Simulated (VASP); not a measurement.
# Bands of TiSe along high-symmetry lines

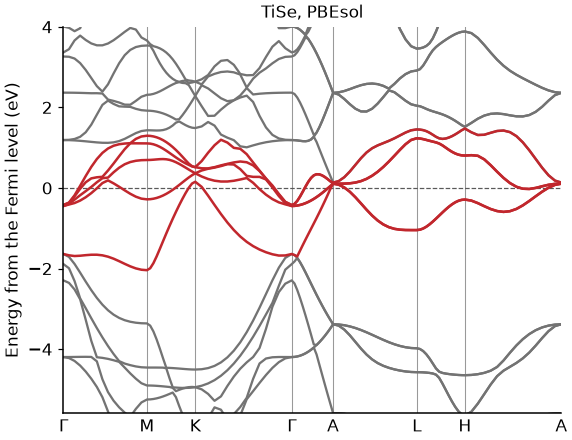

TiSe (space group P6₃/mmc, No. 194), with a = 3.559 Å and c = 6.220 Å. The plot shows bands taken from a PBEsol calculation by VASP (10 × 10 × 5 k-points). Zero is the Fermi level.

There is no gap: five bands pass through the Fermi level on the path. The lowest of them runs from −2.04 eV at M to 0.15 eV at K. Another, higher up, runs from −1.05 eV at L to 0.36 eV at K. Spin–orbit coupling isn't included.

Run time: 25 s on 4 MPI ranks of Intel Xeon 6975P-C (Granite Rapids), shared host (VASP, SCF and bands, PBEsol, TiSe, 4 atoms, k-mesh 10×10×5, cutoff 400 eV).
